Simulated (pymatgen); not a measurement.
# Cs₂NaYF₆ with part of its Cs replaced by Li

Cs₂NaYF₆, cubic, space group Fm3̄m (No. 225), a = 9.075 Å. Kinematic patterns for neutrons of 1 Å, with 40 % of the Cs atoms replaced at random by Li. Each pattern is scaled to its strongest line.

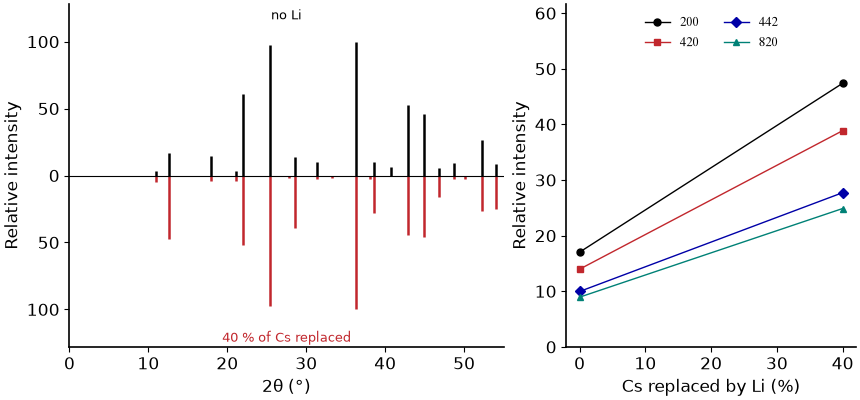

(200) at 12.65° changes most, from 17 % of the strongest line to 47 %. For neutrons Cs has a scattering length of 5.4 fm and Li one of −1.9 fm, so the site's average goes to 2.5 fm. The cell was kept fixed, so the lines stay where they are; in a real solid solution the lattice constants would change too and shift them.

Values given without a source come from calculations.

Run times and hardware (pymatgen, neutron powder pattern, Cs2NaYF6): 2 runs, 1.9 s each, on 1 thread of Arm Neoverse V1, shared host.
